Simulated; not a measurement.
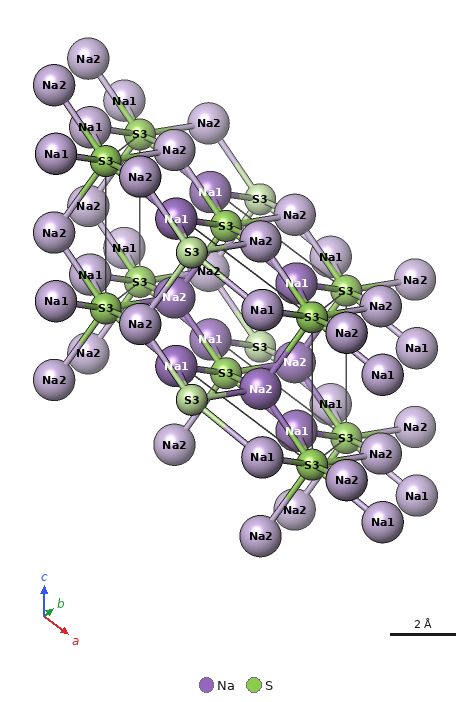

Figure 1. The structure (ball-and-stick view of the cell 2 times as large as that of the calculation, set on its symmetry axes, seen slightly off an axis; neighbours outside the cell are drawn fainter; atoms are numbered from 1 in the order of the input). An atom can appear more than once, as a periodic image.

# Run report: Na₂S, single-point calculation

- system: Na₂S (3 atoms in the cell)
- method: DFT PBE, scalar-relativistic, plane waves, PAW, no spin polarisation

The structure derives from an entry of the Crystallography Open Database. It belongs to a series of runs on one base structure; here: atom 1 (Na) moved by (-0.600, +0.600) A along [1 1 0] and z. Figures and captions count atoms from 1; the log counts them from 0 in places.

## The input
```yaml
crystal:
  lattice:
    - [0.0, 3.263, 3.263]
    - [3.263, 0.0, 3.263]
    - [3.263, 3.263, 0.0]
  atoms:
    - { symbol: Na, position: [0.3419399326, 0.3419399326, 0.0280373678] }
    - { symbol: Na, position: [0.75, 0.75, 0.75] }
    - { symbol: S, position: [0.0, 0.0, 0.0] }
basis:
  ecutwfc: 420
kpoints:
  mp_grid: { grid: [6, 6, 6] }
hamiltonian:
  xc: pbe
scf:
  occupations: { method: gaussian, width: 0.05 }
output:
  forces: true
  stress: true
  eigenvalues: true
  write_density: true
  write_potential: true
  elf: true
  volumetric_format: npy
```

Launched with:
```bash
dft run input.yaml --threads 1 --pin off --max-ram 2560MiB --backend cpu --events-out ev --progress --plain --runs-dir out
```

## What the program printed
```
Engine: dft, x86_64-unknown-linux-gnu
Pseudopotentials: kind: paw
Pseudopotential: Na, paw, valence charge 9, recommended cutoff 420 eV (normal), Na.paw
Pseudopotential: S, paw, valence charge 6, recommended cutoff 420 eV (normal), S.paw
Functional definition: PBE
  parameter kappa = 0.804
  parameter beta = 0.06672455060314922
  exchange = pbe_x(kappa = kappa, mu = beta*pi^2/3)
  correlation = pbe_c(beta = beta)
Crystal: 3 atoms, lattice volume = 69.483 Å³
Basis set: ecut = 420 eV, 1363 PW (Γ), exchange–correlation on 64×64×64 points (8 copies of the dense FFT grid, shifted against one another)
Bands: 16, of which v1, the nominal top of the filled ones, is band 12 counted from 1 (11 counted from 0)
Symmetry: 2 space group operations
Space group: Cm (ITA 8), of the structure as read, at distance tolerance 4.1e-5 Å
k-points: 68 of 216 (time reversal used)
Non-local potential: Na, projectors of the file, l = 0: 3, l = 1: 2, l = 2: 1
Non-local potential: S, projectors of the file, l = 0: 2, l = 1: 2, l = 2: 2
PAW form: soft (Blöchl's): semilocal exchange-correlation on the pseudo side does not see the compensation charge
PAW one-centre angular grid: Na, 110 points (default); XC on 64 Gauss nodes
PAW one-centre angular grid: S, 110 points (default); XC on 64 Gauss nodes
Initial density: superposition of atomic densities (neutral atoms: chi_scale 0, normalization atom), corrected by the library's trained network
Initial wavefunctions: pseudopotential atomic-orbital guess
Functional: x = pbe(κ = 0.804, μ = 0.2195149727645171), c = pbe(β = 0.06672455060314922)
SCF iter   1: F=—  HF=-3877.690130 eV  |F-HF|=—  |Δ(HF+E_count)|=         —  Δρ=6.41e-4  dr2=3.66e-4  ethr=1.77e-3  ⟨swp⟩=5.3  Hψ=5306  notcnv=0
preconditioner: auto → none  [insulator: Δε(μ)=2.181 eV  Ē_g=9.552 eV  σ=0.050 eV  W_gap=1.00  n_scr=14 (ndim 8)  ℏωp=12.6 eV  f_vac=0.116  D(μ)=0.00/eV (n_scr^D=0)  ε∞_Penn≈2.7]
SCF iter   2: F=—  HF=-3877.689533 eV  |F-HF|=—  |Δ(HF+E_count)|=   5.97e-4  Δρ=8.24e-4  dr2=8.96e-4  ethr=1.52e-6  ⟨swp⟩=3.0  Hψ=2599  notcnv=0
SCF iter   3: F=—  HF=-3877.689339 eV  |F-HF|=—  |Δ(HF+E_count)|=   1.94e-4  Δρ=3.77e-4  dr2=1.71e-4  ethr=1.52e-6  ⟨swp⟩=2.0  Hψ=1359  notcnv=0
SCF iter   4: F=—  HF=-3877.689343 eV  |F-HF|=—  |Δ(HF+E_count)|=   3.54e-6  Δρ=8.46e-5  dr2=6.54e-6  ethr=7.11e-7  ⟨swp⟩=2.0  Hψ=1360  notcnv=0
SCF iter   5: F=—  HF=-3877.689293 eV  |F-HF|=—  |Δ(HF+E_count)|=   4.94e-5  Δρ=5.01e-5  dr2=3.39e-6  ethr=2.73e-8  ⟨swp⟩=2.0  Hψ=1762  notcnv=0
SCF iter   6: F=—  HF=-3877.689292 eV  |F-HF|=—  |Δ(HF+E_count)|=   6.82e-7  Δρ=2.15e-5  dr2=6.35e-7  ethr=1.41e-8  ⟨swp⟩=2.0  Hψ=1286  notcnv=0
SCF iter   7: F=-3877.689292 eV  HF=-3877.689292 eV  |F-HF|=2.78e-8  |Δ(HF+E_count)|=   1.76e-7  Δρ=5.28e-6  dr2=3.73e-8  ethr=4.17e-10  ⟨swp⟩=6.0  Hψ=6222  notcnv=0
SCF 1 converged in 7 iterations: F = -3877.689292 eV  dr2 = 3.73e-8
  greatest PAW one-centre occupation: 0.999 electrons in one spin orbital (limit 2), on the Na atom at site 0 (counted from 0), in its partial waves of l = 0
SCF converged after 7 iterations
Free energy (F): -3877.689292 eV
Harris-Foulkes:  -3877.689292 eV  (|F-HF|=2.78e-8)
Internal energy: -3877.689292 eV  (E = F + TS)
E sigma→0 (E₀):  -3877.689292 eV
Fermi energy:    3.460716 eV
--- Per-component energies (eV) ---
  E_band       = -444.424367
  E_kinetic    = 350.420459
  E_local      = -2867.246579  (includes V_loc(G=0)·N_el)
  E_nonlocal   = 259.000632
  E_hartree    = 1043.732005
  E_xc         = -176.762450
  E_vxc        = -189.817416  (∫ρ·V_xc dr)
  E_paw        = -1126.522621  (= ΣΔE_a)
  E_vpaw       = -84.243265  (= ΣTr[D̂ρ^β])
  E_aug_tail   = -0.000045  (compensation charges beyond the density's cutoff)
  E_ewald      = -1360.310693
  E_smearing   = -0.000000  (= −TS)
  E_closure    = -0.000000  (closes the sum)
  Σ components = -3877.689292   (vs F -3877.689292, Δ=0.00e0)
--- Forces (eV/Å), atoms counted from 1 ---
  atom   1  Na     0.15969599     0.15969599    -0.84852586
  atom   2  Na    -0.19295639    -0.19295639     0.42240675
  atom   3  S      0.03327054     0.03327054     0.42612016
  max |Σ_I F_I| component: 1.01e-5 eV/Å
--- Stress (GPa, compression-positive) ---
        2.456142      -1.824054       1.074325
       -1.824054       2.456142       1.074325
        1.074325       1.074325       2.298209
  P = ⅓ Tr σ = 2.4035 GPa (24.035 kbar)
--- Band table (eV; the first three rows and the last of 68) ---
  k-point 0: bands = ["-48.4057", "-48.3732", "-20.4153", "-20.3483", "-20.3467", "-20.2888", "-20.2604", "-20.2450", "-8.0628", "1.9250", "2.0047", "2.3639", "4.5575", "9.7971", "9.7975", "10.1489"]
  k-point 1: bands = ["-48.4055", "-48.3734", "-20.4148", "-20.3488", "-20.3457", "-20.2906", "-20.2619", "-20.2459", "-8.0089", "1.7374", "1.8896", "1.9702", "5.3640", "9.5675", "9.8137", "9.8203"]
  k-point 2: bands = ["-48.4051", "-48.3737", "-20.4139", "-20.3500", "-20.3434", "-20.2942", "-20.2649", "-20.2477", "-7.8975", "0.9556", "1.8219", "1.9019", "6.4993", "8.8369", "9.3712", "9.3976"]
  k-point 67: bands = ["-48.3918", "-48.3870", "-20.4193", "-20.3665", "-20.3512", "-20.2943", "-20.2470", "-20.2424", "-7.8075", "0.4049", "1.8267", "2.1745", "6.8224", "8.4696", "9.3164", "9.4771"]
```

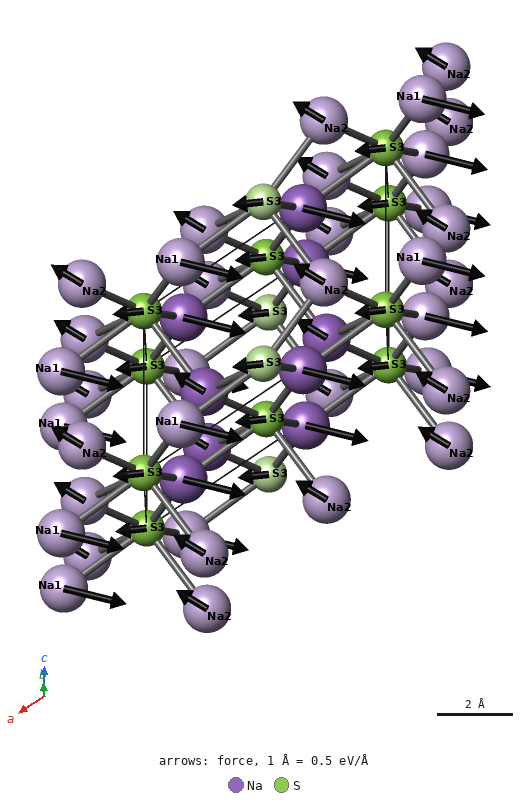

Figure 2. Forces on the atoms as black arrows (ball-and-stick view of the cell 2 times as large as that of the calculation, set on its symmetry axes, seen at an oblique angle; neighbours outside the cell are drawn fainter; atoms are numbered from 1 in the order of the input). The largest act on Na1 (0.88 eV/Å); Na2 (0.50 eV/Å); S3 (0.43 eV/Å). The geometry is not a stationary point of this energy.

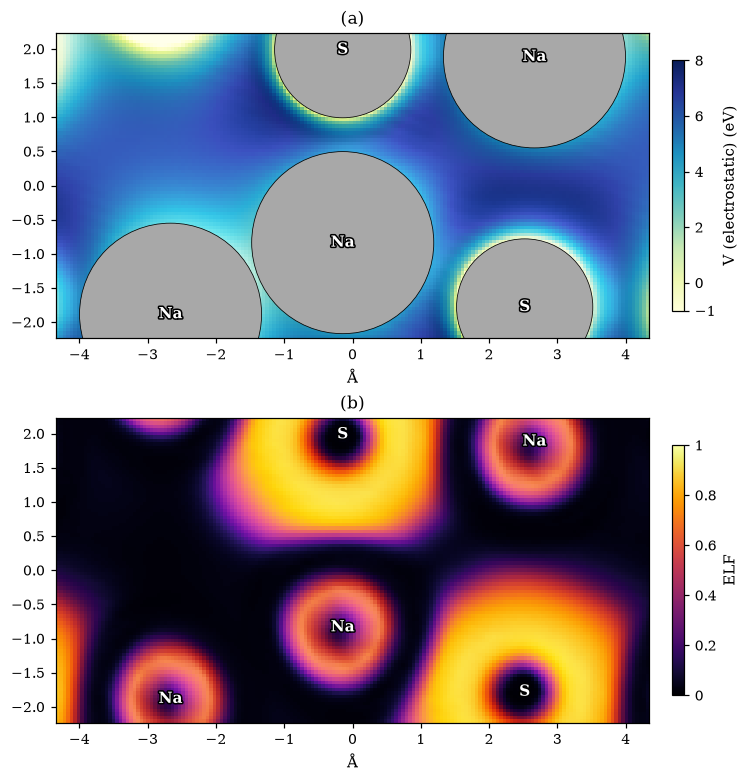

Figure 3. (a) electrostatic potential (local pseudopotential plus Hartree) felt by an electron; (b) ELF on the (010) plane of the conventional cell. Grey discs, where drawn, cover atomic cores. The section cuts through Na and S sites. Na–S (2.81 Å): the ELF is about 0.55 at the midpoint (a largely ionic contact). The strong features right at Na lie inside the PAW spheres (semicore, d or f shells) and say nothing about bonding. Outside the cores the potential energy rises away from the atoms and is highest about 1.6 Å from the nearest atoms; outside the discs it spans about 8 eV, and its zero is arbitrary. Core electrons are frozen (PAW), so the fields are smoothed inside the atomic spheres.

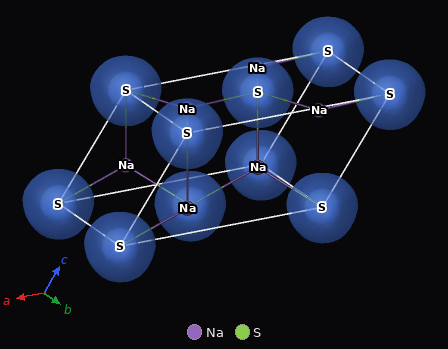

Figure 4. Isosurface of the ELF at 0.8 (blue), seen at an oblique angle. Only the valence region is drawn (cores and ρ < 0.01 e/Å³ removed). Sticks mark near contacts. The outline is the cell set on symmetry axes. Values along the shortest contacts: Na–S (2.60 Å): the ELF is about 0.55 at the midpoint (two separate closed shells). Na–S (2.81 Å): the ELF is about 0.55 at the midpoint (a largely ionic contact).

## Summary

- outcome: converged
- space group (tolerance 0.01 Å): Cm (8)
- electrons treated: 24
- free energy: −3877.6893 eV
- Fermi energy: 3.461 eV
- gap on the k-point mesh: 2.19 eV
- pressure: 2.40 GPa
- largest force (length of the vector): 0.878 eV/Å
- hardware: 1 thread of Oxide Virtual Turin-like (Zen 5), 32 GiB of memory available, shared host
- wall time: 6 s
- peak memory: 0.42 GiB
